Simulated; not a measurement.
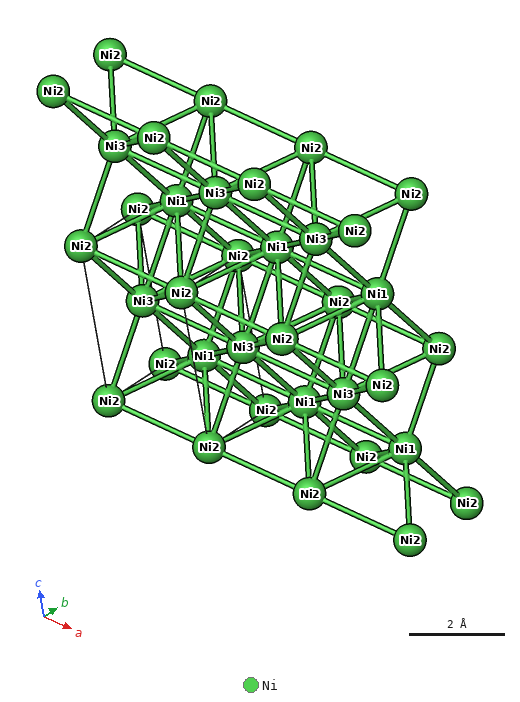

Fig. 1: The starting structure (ball-and-stick view of the reduced cell, repeated 3 × 1 × 2, seen slightly off an axis; atoms are numbered from 1 in the order of the input). Near neighbours in the crystal (not all of them lie inside the picture): Ni has 12 Ni at 2.38 to 2.44 Å.

Run report: Ni, geometry relaxation (part 1 of 2)

System: Ni (R-3m, 3 atoms in the cell).
Method: DFT, LDA, plane waves, PAW, spin-polarised.

The structure derives from a Materials Project entry. Figures and captions count atoms from 1; the log counts them from 0 in places.

Output
```
Engine: dft, aarch64-unknown-linux-gnu
Pseudopotentials: kind: paw
Pseudopotential: Ni, paw, valence charge 18, recommended cutoff 420 eV (normal), Ni.paw
Functional definition: SPW92
  exchange = slater_x
  correlation = pw_c
Crystal: 3 atoms, lattice volume = 29.691 Å³
Basis set: ecut = 420 eV, 563 PW (Γ)
Bands: 34, of which v1, the nominal top of the filled ones, is band 27 counted from 1 (26 counted from 0)
Symmetry: 12 space group operations
Space group: R-3m (ITA 166), of the structure as read, at distance tolerance 3.1e-5 Å
Magnetic group: BNS 166.97 (UNI 1327), of the structure as read, at distance tolerance 3.1e-5 Å
k-points: 385 of 1377
Non-local potential: Ni, projectors of the file, l = 0: 3, l = 1: 2, l = 2: 3, l = 3: 1
PAW form: soft (Blöchl's): semilocal exchange-correlation on the pseudo side does not see the compensation charge
PAW frozen core: Ni, regenerated for the run's functional, and the local potential with it (the file was generated under x = pbe(κ = 0.804, μ = 0.2195149727645171), c = pbe(β = 0.06672455060314922))
PAW one-centre angular grid: Ni, 590 points (default); XC on 64 Gauss nodes
Initial density: superposition of atomic densities (chi_scale 0.1, normalization cell)
Starting moments: Σ|m| = 2.1 μB on 3 of 3 sites
Initial wavefunctions: pseudopotential atomic-orbital guess
Functional: x = slater, c = lda
SCF iter   1: F=—  HF=-17317.671283 eV  |F-HF|=—  |Δ(HF+E_count)|=         —  Δρ=9.53e-2 (↑4.58e-2 ↓9.53e-2)  dr2=3.33e0  dr2_m=1.70e-1  M=2.174 μB ∫|m|=2.268 μB  β_m=0.30  ethr=3.10e-3  ⟨swp⟩=4.7  Hψ=83655  notcnv=0
Mixer restart at iter 1: flushing history
preconditioner: auto → Kerker (q_TF=auto, 3.014 Å⁻¹)  [metal: Δε(μ)=0.001 eV  Ē_g=9.457 eV  σ=0.100 eV  W_gap=0.01  n_scr=10 (ndim 8)  ℏωp=37.3 eV  f_vac=0.000  D(μ)=4.06/eV (n_scr^D=58)]
spin=Collinear: Kerker preconditioning applied to the charge; magnetization (m = ρ↑ − ρ↓) channel mixes plain (no charge-response kernel on spin).
SCF iter   2: F=—  HF=-17316.872988 eV  |F-HF|=—  |Δ(HF+E_count)|=   7.98e-1  Δρ=2.11e-2 (↑2.11e-2 ↓2.01e-2)  dr2=3.50e-2  dr2_m=8.10e-2  M=2.126 μB ∫|m|=2.243 μB  β_m=0.31  ethr=3.10e-3  ⟨swp⟩=2.6  Hψ=46237  notcnv=0  defer=1105
SCF iter   3: F=—  HF=-17318.039369 eV  |F-HF|=—  |Δ(HF+E_count)|=         —  Δρ=2.14e-2 (↑2.14e-2 ↓9.01e-3)  dr2=4.69e-2  dr2_m=3.50e-2  M=2.096 μB ∫|m|=2.230 μB  β_m=0.31  ethr=6.47e-5  ⟨swp⟩=2.1  Hψ=48706  notcnv=0  defer=1112
Mixer restart at iter 3: flushing history
SCF iter   4: F=—  HF=-17318.851478 eV  |F-HF|=—  |Δ(HF+E_count)|=   8.12e-1  Δρ=1.57e-2 (↑1.57e-2 ↓8.48e-3)  dr2=6.50e-2  dr2_m=7.31e-3  M=2.033 μB ∫|m|=2.175 μB  β_m=0.65  ethr=6.47e-5  ⟨swp⟩=2.1  Hψ=43862  notcnv=0  defer=1112
SCF iter   5: F=—  HF=-17319.853225 eV  |F-HF|=—  |Δ(HF+E_count)|=    1.00e0  Δρ=1.57e-2 (↑5.62e-3 ↓1.57e-2)  dr2=7.78e-2  dr2_m=1.01e-2  M=1.884 μB ∫|m|=2.047 μB  β_m=0.79  ethr=6.47e-5  ⟨swp⟩=2.4  Hψ=49454  notcnv=0  defer=1110
SCF iter   6: F=—  HF=-17320.081610 eV  |F-HF|=—  |Δ(HF+E_count)|=   2.28e-1  Δρ=3.38e-3 (↑3.38e-3 ↓2.32e-3)  dr2=6.61e-3  dr2_m=2.04e-4  M=1.792 μB ∫|m|=1.964 μB  β_m=0.81  ethr=6.47e-5  ⟨swp⟩=2.0  Hψ=44893  notcnv=0  defer=1147
SCF iter   7: F=—  HF=-17320.109075 eV  |F-HF|=—  |Δ(HF+E_count)|=   2.75e-2  Δρ=1.51e-3 (↑9.98e-4 ↓1.51e-3)  dr2=5.34e-4  dr2_m=5.01e-5  M=1.749 μB ∫|m|=1.923 μB  β_m=0.90  ethr=1.22e-5  ⟨swp⟩=2.2  Hψ=46877  notcnv=0  defer=1185
SCF iter   8: F=—  HF=-17320.109576 eV  |F-HF|=—  |Δ(HF+E_count)|=   5.01e-4  Δρ=3.05e-3 (↑1.33e-3 ↓3.05e-3)  dr2=3.33e-3  dr2_m=2.28e-4  M=1.748 μB ∫|m|=1.922 μB  β_m=0.90  ethr=9.89e-7  ⟨swp⟩=2.0  Hψ=48069  notcnv=0  defer=1136
SCF iter   9: F=—  HF=-17320.108984 eV  |F-HF|=—  |Δ(HF+E_count)|=   5.92e-4  Δρ=8.40e-4 (↑3.26e-4 ↓8.40e-4)  dr2=2.44e-4  dr2_m=2.21e-5  M=1.750 μB ∫|m|=1.923 μB  β_m=0.95  ethr=9.89e-7  ⟨swp⟩=2.5  Hψ=48193  notcnv=0  defer=1136
SCF iter  10: F=—  HF=-17320.108960 eV  |F-HF|=—  |Δ(HF+E_count)|=   2.34e-5  Δρ=5.71e-5 (↑4.55e-5 ↓5.71e-5)  dr2=1.49e-6  dr2_m=8.28e-8  M=1.750 μB ∫|m|=1.923 μB  β_m=0.98  ethr=4.52e-7  ⟨swp⟩=2.0  Hψ=34101  notcnv=0  defer=1136
SCF iter  11: F=—  HF=-17320.108960 eV  |F-HF|=—  |Δ(HF+E_count)|=   2.73e-7  Δρ=3.69e-5 (↑9.65e-6 ↓3.69e-5)  dr2=2.11e-7  dr2_m=1.17e-7  M=1.750 μB ∫|m|=1.923 μB  β_m=0.99  ethr=2.75e-9  ⟨swp⟩=2.0  Hψ=39119  notcnv=0  defer=1136
SCF iter  12: F=—  HF=-17320.108960 eV  |F-HF|=—  |Δ(HF+E_count)|=   2.30e-8  Δρ=2.08e-5 (↑4.51e-6 ↓2.08e-5)  dr2=9.62e-8  dr2_m=2.31e-8  M=1.750 μB ∫|m|=1.923 μB  β_m=0.99  ethr=3.90e-10  ⟨swp⟩=1.4  Hψ=29002  notcnv=0  defer=1136
SCF iter  13: F=-17320.108960 eV  HF=-17320.108960 eV  |F-HF|=4.73e-11  |Δ(HF+E_count)|=   1.74e-8  Δρ=5.78e-7 (↑5.78e-7 ↓5.71e-7)  dr2=1.52e-10  dr2_m=2.24e-11  M=1.750 μB ∫|m|=1.923 μB  ethr=1.78e-10  ⟨swp⟩=6.8  Hψ=108572  notcnv=0
SCF 1 converged in 13 iterations: F = -17320.108960 eV  dr2 = 1.52e-10
  greatest PAW one-centre occupation: 1.002 electrons in one spin orbital (limit 2), on the Ni atom at site 2 (counted from 0), in its partial waves of l = 1
relax step   1: F+E_penalty+E_count = -17320.10896013 eV  Δ(F+E_penalty+E_count) = +0.000e0 eV  max|allowed force component| = 4.314e-27 eV/Å  Δτ_max = 0.0000 Å  P = +4.003 GPa  Ω = 29.691 Å³  fix = [a, b, gamma]  reactions: a +6.678, b +9.973 GPa; gamma -1.903 GPa/rad  (13 SCF iters, dr2 threshold 1.00e-7 eV, accepted)
Crystal: 3 atoms, lattice volume = 29.569 Å³
Initial density: handed on by an earlier stage of this run
Starting moments: Σ|m| = 2.1 μB on 3 of 3 sites; this step starts from the density that it was given
Initial wavefunctions: those handed on with the density
iter 1 solved again at ethr=1.22e-6 eV; its pass at ethr=3.10e-3 eV (dr2=6.58e-4 eV) is discarded
SCF iter   1: F=—  HF=-17320.111958 eV  |F-HF|=—  |Δ(HF+E_count)|=         —  Δρ=1.19e-3 (↑6.81e-4 ↓1.19e-3)  dr2=5.65e-4  dr2_m=2.02e-5  M=1.754 μB ∫|m|=1.926 μB  β_m=0.65  ethr=1.22e-6  ⟨swp⟩=2.1  Hψ=110519  notcnv=0
preconditioner: auto → none  [metal: Δε(μ)=0.002 eV  Ē_g=10.234 eV  σ=0.100 eV  W_gap=0.01  n_scr=2 (ndim 8)  ℏωp=37.4 eV  f_vac=0.000  D(μ)=5.35/eV (n_scr^D=94)]
SCF iter   2: F=—  HF=-17320.112212 eV  |F-HF|=—  |Δ(HF+E_count)|=   2.54e-4  Δρ=1.57e-3 (↑1.32e-3 ↓1.57e-3)  dr2=1.24e-3  dr2_m=5.64e-6  M=1.749 μB ∫|m|=1.922 μB  β_m=0.28  ethr=1.05e-6  ⟨swp⟩=2.0  Hψ=46086  notcnv=0  recentre
SCF iter   3: F=—  HF=-17320.111782 eV  |F-HF|=—  |Δ(HF+E_count)|=   4.30e-4  Δρ=2.14e-4 (↑9.46e-5 ↓2.14e-4)  dr2=7.19e-6  dr2_m=1.45e-6  M=1.751 μB ∫|m|=1.924 μB  β_m=0.45  ethr=1.05e-6  ⟨swp⟩=2.8  Hψ=49519  notcnv=0
SCF iter   4: F=—  HF=-17320.111832 eV  |F-HF|=—  |Δ(HF+E_count)|=   5.02e-5  Δρ=1.48e-4 (↑3.66e-5 ↓1.48e-4)  dr2=2.60e-6  dr2_m=1.80e-6  M=1.750 μB ∫|m|=1.922 μB  β_m=0.72  ethr=1.33e-8  ⟨swp⟩=2.0  Hψ=44024  notcnv=0
SCF iter   5: F=—  HF=-17320.111864 eV  |F-HF|=—  |Δ(HF+E_count)|=   3.18e-5  Δρ=1.92e-4 (↑3.68e-5 ↓1.92e-4)  dr2=7.36e-6  dr2_m=2.10e-6  M=1.748 μB ∫|m|=1.920 μB  β_m=0.61  ethr=4.82e-9  ⟨swp⟩=2.2  Hψ=36058  notcnv=0
SCF iter   6: F=—  HF=-17320.111874 eV  |F-HF|=—  |Δ(HF+E_count)|=   1.06e-5  Δρ=5.57e-5 (↑3.92e-5 ↓5.57e-5)  dr2=4.64e-7  dr2_m=2.58e-7  M=1.747 μB ∫|m|=1.919 μB  β_m=0.93  ethr=4.82e-9  ⟨swp⟩=2.0  Hψ=46981  notcnv=0
SCF iter   7: F=—  HF=-17320.111875 eV  |F-HF|=—  |Δ(HF+E_count)|=   7.97e-7  Δρ=4.89e-5 (↑7.92e-6 ↓4.89e-5)  dr2=4.04e-7  dr2_m=1.50e-7  M=1.746 μB ∫|m|=1.919 μB  β_m=0.97  ethr=8.59e-10  ⟨swp⟩=2.1  Hψ=37046  notcnv=0
SCF iter   8: F=—  HF=-17320.111876 eV  |F-HF|=—  |Δ(HF+E_count)|=   5.76e-7  Δρ=5.66e-6 (↑1.08e-6 ↓5.66e-6)  dr2=4.36e-9  dr2_m=1.74e-9  M=1.746 μB ∫|m|=1.918 μB  β_m=0.95  ethr=7.49e-10  ⟨swp⟩=2.0  Hψ=39736  notcnv=0
SCF iter   9: F=-17320.111876 eV  HF=-17320.111876 eV  |F-HF|=2.04e-10  |Δ(HF+E_count)|=   1.28e-9  Δρ=1.01e-6 (↑4.09e-7 ↓1.01e-6)  dr2=3.18e-10  dr2_m=3.05e-11  M=1.746 μB ∫|m|=1.918 μB  ethr=8.07e-12  ⟨swp⟩=1.7  Hψ=78507  notcnv=0
SCF 2 converged in 9 iterations: F = -17320.111876 eV  dr2 = 3.18e-10
relax step   2: F+E_penalty+E_count = -17320.11187567 eV  Δ(F+E_penalty+E_count) = -2.916e-3 eV  max|allowed force component| = 1.304e-26 eV/Å  Δτ_max = 0.0000 Å  P = +5.046 GPa  Ω = 29.569 Å³  energy of the carried Pulay correction = +9.398e-5 eV  fix = [a, b, gamma]  reactions: a +7.171, b +10.737 GPa; gamma -2.059 GPa/rad  (9 SCF iters, dr2 threshold 3.00e-7 eV, accepted)
Crystal: 3 atoms, lattice volume = 29.389 Å³
Basis set: ecut = 420 eV, 547 PW (Γ)
iter 1 solved again at ethr=2.89e-6 eV; its pass at ethr=3.10e-3 eV (dr2=1.56e-3 eV) is discarded
SCF iter   1: F=—  HF=-17320.113689 eV  |F-HF|=—  |Δ(HF+E_count)|=         —  Δρ=1.79e-3 (↑1.03e-3 ↓1.79e-3)  dr2=1.26e-3  dr2_m=4.39e-5  M=1.752 μB ∫|m|=1.922 μB  β_m=0.65  ethr=2.89e-6  ⟨swp⟩=2.0  Hψ=111317  notcnv=0
preconditioner: auto → none  [metal: Δε(μ)=0.003 eV  Ē_g=10.291 eV  σ=0.100 eV  W_gap=0.02  n_scr=2 (ndim 8)  ℏωp=37.5 eV  f_vac=0.000  D(μ)=5.31/eV (n_scr^D=94)]
SCF iter   2: F=—  HF=-17320.114272 eV  |F-HF|=—  |Δ(HF+E_count)|=   5.83e-4  Δρ=2.37e-3 (↑1.97e-3 ↓2.37e-3)  dr2=2.80e-3  dr2_m=1.45e-5  M=1.745 μB ∫|m|=1.916 μB  β_m=0.28  ethr=2.34e-6  ⟨swp⟩=2.0  Hψ=45949  notcnv=0  recentre
SCF iter   3: F=—  HF=-17320.113304 eV  |F-HF|=—  |Δ(HF+E_count)|=   9.68e-4  Δρ=3.18e-4 (↑1.43e-4 ↓3.18e-4)  dr2=1.58e-5  dr2_m=3.10e-6  M=1.748 μB ∫|m|=1.919 μB  β_m=0.45  ethr=2.34e-6  ⟨swp⟩=2.9  Hψ=49878  notcnv=0
SCF iter   4: F=—  HF=-17320.113423 eV  |F-HF|=—  |Δ(HF+E_count)|=   1.19e-4  Δρ=2.35e-4 (↑5.90e-5 ↓2.35e-4)  dr2=6.33e-6  dr2_m=4.64e-6  M=1.745 μB ∫|m|=1.916 μB  β_m=0.72  ethr=2.92e-8  ⟨swp⟩=2.0  Hψ=43988  notcnv=0
SCF iter   5: F=—  HF=-17320.113500 eV  |F-HF|=—  |Δ(HF+E_count)|=   7.74e-5  Δρ=2.95e-4 (↑5.54e-5 ↓2.95e-4)  dr2=1.67e-5  dr2_m=5.03e-6  M=1.742 μB ∫|m|=1.914 μB  β_m=0.60  ethr=1.17e-8  ⟨swp⟩=2.1  Hψ=36102  notcnv=0
SCF iter   6: F=—  HF=-17320.113524 eV  |F-HF|=—  |Δ(HF+E_count)|=   2.33e-5  Δρ=9.32e-5 (↑5.92e-5 ↓9.32e-5)  dr2=1.06e-6  dr2_m=7.05e-7  M=1.740 μB ∫|m|=1.912 μB  β_m=0.91  ethr=1.17e-8  ⟨swp⟩=2.0  Hψ=46672  notcnv=0
SCF iter   7: F=—  HF=-17320.113525 eV  |F-HF|=—  |Δ(HF+E_count)|=   1.54e-6  Δρ=6.52e-5 (↑1.05e-5 ↓6.52e-5)  dr2=6.85e-7  dr2_m=2.69e-7  M=1.740 μB ∫|m|=1.911 μB  β_m=0.96  ethr=1.97e-9  ⟨swp⟩=2.2  Hψ=37880  notcnv=0
SCF iter   8: F=—  HF=-17320.113526 eV  |F-HF|=—  |Δ(HF+E_count)|=   9.90e-7  Δρ=5.74e-6 (↑1.22e-6 ↓5.74e-6)  dr2=4.61e-9  dr2_m=1.64e-9  M=1.739 μB ∫|m|=1.911 μB  β_m=0.96  ethr=1.27e-9  ⟨swp⟩=2.0  Hψ=40223  notcnv=0
SCF iter   9: F=-17320.113526 eV  HF=-17320.113526 eV  |F-HF|=7.75e-10  |Δ(HF+E_count)|=   1.18e-9  Δρ=1.85e-6 (↑7.45e-7 ↓1.85e-6)  dr2=1.12e-9  dr2_m=1.03e-10  M=1.739 μB ∫|m|=1.911 μB  ethr=8.55e-12  ⟨swp⟩=1.8  Hψ=79802  notcnv=0
SCF 3 converged in 9 iterations: F = -17320.113526 eV  dr2 = 1.12e-9
relax step   3: F+E_penalty+E_count = -17320.11352608 eV  Δ(F+E_penalty+E_count) = -1.650e-3 eV  max|allowed force component| = 2.440e-27 eV/Å  Δτ_max = 0.0000 Å  P = +6.654 GPa  Ω = 29.389 Å³  energy of the carried Pulay correction = +2.339e-4 eV  fix = [a, b, gamma]  reactions: a +7.930, b +11.918 GPa; gamma -2.302 GPa/rad  (9 SCF iters, dr2 threshold 3.00e-7 eV, accepted)
Crystal: 3 atoms, lattice volume = 29.396 Å³
iter 1 solved again at ethr=4.49e-9 eV; its pass at ethr=3.10e-3 eV (dr2=2.43e-6 eV) is discarded
SCF iter   1: F=—  HF=-17320.113523 eV  |F-HF|=—  |Δ(HF+E_count)|=         —  Δρ=6.93e-5 (↑4.00e-5 ↓6.93e-5)  dr2=1.91e-6  dr2_m=6.61e-8  M=1.739 μB ∫|m|=1.911 μB  β_m=0.65  ethr=4.49e-9  ⟨swp⟩=2.0  Hψ=108202  notcnv=0
preconditioner: auto → none  [metal: Δε(μ)=0.002 eV  Ē_g=10.298 eV  σ=0.100 eV  W_gap=0.01  n_scr=2 (ndim 8)  ℏωp=37.5 eV  f_vac=0.000  D(μ)=5.33/eV (n_scr^D=94)]
SCF iter   2: F=—  HF=-17320.113524 eV  |F-HF|=—  |Δ(HF+E_count)|=   8.63e-7  Δρ=9.15e-5 (↑7.64e-5 ↓9.15e-5)  dr2=4.19e-6  dr2_m=2.04e-8  M=1.740 μB ∫|m|=1.911 μB  β_m=0.29  ethr=3.54e-9  ⟨swp⟩=2.0  Hψ=45732  notcnv=0  recentre
SCF iter   3: F=—  HF=-17320.113523 eV  |F-HF|=—  |Δ(HF+E_count)|=   1.45e-6  Δρ=1.14e-5 (↑5.53e-6 ↓1.14e-5)  dr2=1.76e-8  dr2_m=4.17e-9  M=1.739 μB ∫|m|=1.911 μB  β_m=0.46  ethr=3.54e-9  ⟨swp⟩=2.7  Hψ=47560  notcnv=0
SCF iter   4: F=—  HF=-17320.113523 eV  |F-HF|=—  |Δ(HF+E_count)|=   1.72e-7  Δρ=8.85e-6 (↑2.20e-6 ↓8.85e-6)  dr2=9.01e-9  dr2_m=6.54e-9  M=1.740 μB ∫|m|=1.911 μB  β_m=0.73  ethr=3.26e-11  ⟨swp⟩=2.0  Hψ=45786  notcnv=0
SCF iter   5: F=—  HF=-17320.113523 eV  |F-HF|=—  |Δ(HF+E_count)|=   1.13e-7  Δρ=1.11e-5 (↑2.06e-6 ↓1.11e-5)  dr2=2.35e-8  dr2_m=7.08e-9  M=1.740 μB ∫|m|=1.911 μB  β_m=0.82  ethr=1.67e-11  ⟨swp⟩=2.0  Hψ=36167  notcnv=0
SCF iter   6: F=-17320.113523 eV  HF=-17320.113523 eV  |F-HF|=7.81e-9  |Δ(HF+E_count)|=   3.74e-8  Δρ=8.11e-6 (↑3.11e-6 ↓8.11e-6)  dr2=1.06e-8  dr2_m=2.30e-9  M=1.740 μB ∫|m|=1.911 μB  ethr=1.67e-11  ⟨swp⟩=2.1  Hψ=97785  notcnv=0
SCF 4 converged in 6 iterations: F = -17320.113523 eV  dr2 = 1.06e-8
relax step   4: F+E_penalty+E_count = -17320.11352318 eV  Δ(F+E_penalty+E_count) = +2.900e-6 eV  max|allowed force component| = 2.223e-28 eV/Å  Δτ_max = 0.0000 Å  P = +6.591 GPa  Ω = 29.396 Å³  energy of the carried Pulay correction = +2.286e-4 eV  fix = [a, b, gamma]  reactions: a +7.901, b +11.872 GPa; gamma -2.292 GPa/rad  (6 SCF iters, dr2 threshold 3.24e-8 eV, accepted)
Initial wavefunctions: pseudopotential atomic-orbital guess (no wavefunctions were taken with the density)
iter 1 solved again at ethr=8.89e-9 eV; its pass at ethr=3.10e-3 eV (dr2=4.80e-6 eV) is discarded
```

Timing: the run behind this (3 atoms in its input) needed 92 s of wall time on 4 threads of Arm Neoverse V1, with a peak memory of 0.83 GiB. Launch command: `dft run input.yaml --threads 4 --pin off --max-ram 8192MiB --backend cpu --events-out ev --progress --plain --runs-dir out`. The host was shared with other jobs. The program was a development build.
